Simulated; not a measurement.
# CaAlSiH: anisotropic transport of electrons

CaAlSiH, trigonal, space group P3m1 (No. 156), a = 4.090 Å and c = 4.458 Å. The plot compares the c axis with directions perpendicular to it, at 300 K. Bands from the unnamed code (r²SCAN, 18 × 18 × 12 k-points) were interpolated to a fine mesh. The Boltzmann equation is solved for rigid bands with a constant relaxation time τ. The cell was relaxed with LDA.

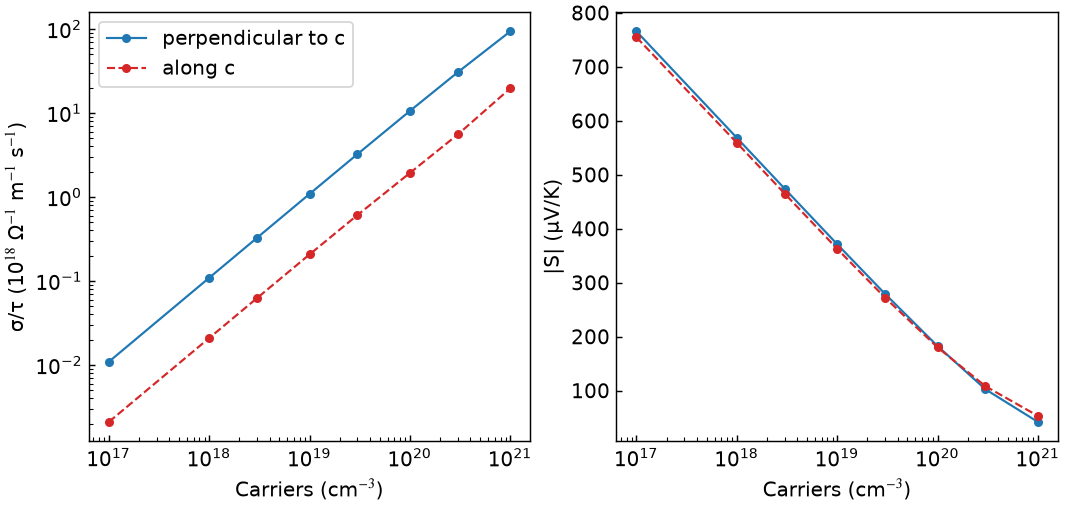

At 10²⁰ electrons per cm³ σ/τ is 5.5 times as large perpendicular to c as along it, while |S| differs by 2 µV/K (183 perpendicular to c, 180 along it). That is typical of a band with unequal masses: the masses set the conductivity in each direction, while the Seebeck coefficient depends mainly on where the Fermi level lies. The ratio is that of σ/τ; a relaxation time that depends on direction would change it. The run says nothing on whether this crystal structure is the stable one.

Values given without a source come from calculations.

Measured cost of this study's runs, whether or not they are used above (unnamed code, r2SCAN, CaAlSiH, 4 atoms, k-mesh 12×12×8, cutoff 500 eV), all on 2 threads of Arm Neoverse V2, shared host:

| run | dense mesh | runs | wall time |
| --- | --- | --- | --- |
| SCF | – | 1 | 15 s |
| SCF, dense-mesh levels and bands, from a saved state | 18×18×12 | 1 | 43 s |
| SCF and states at listed k-points, from a saved state | – | 3 | 16 to 31 s each |
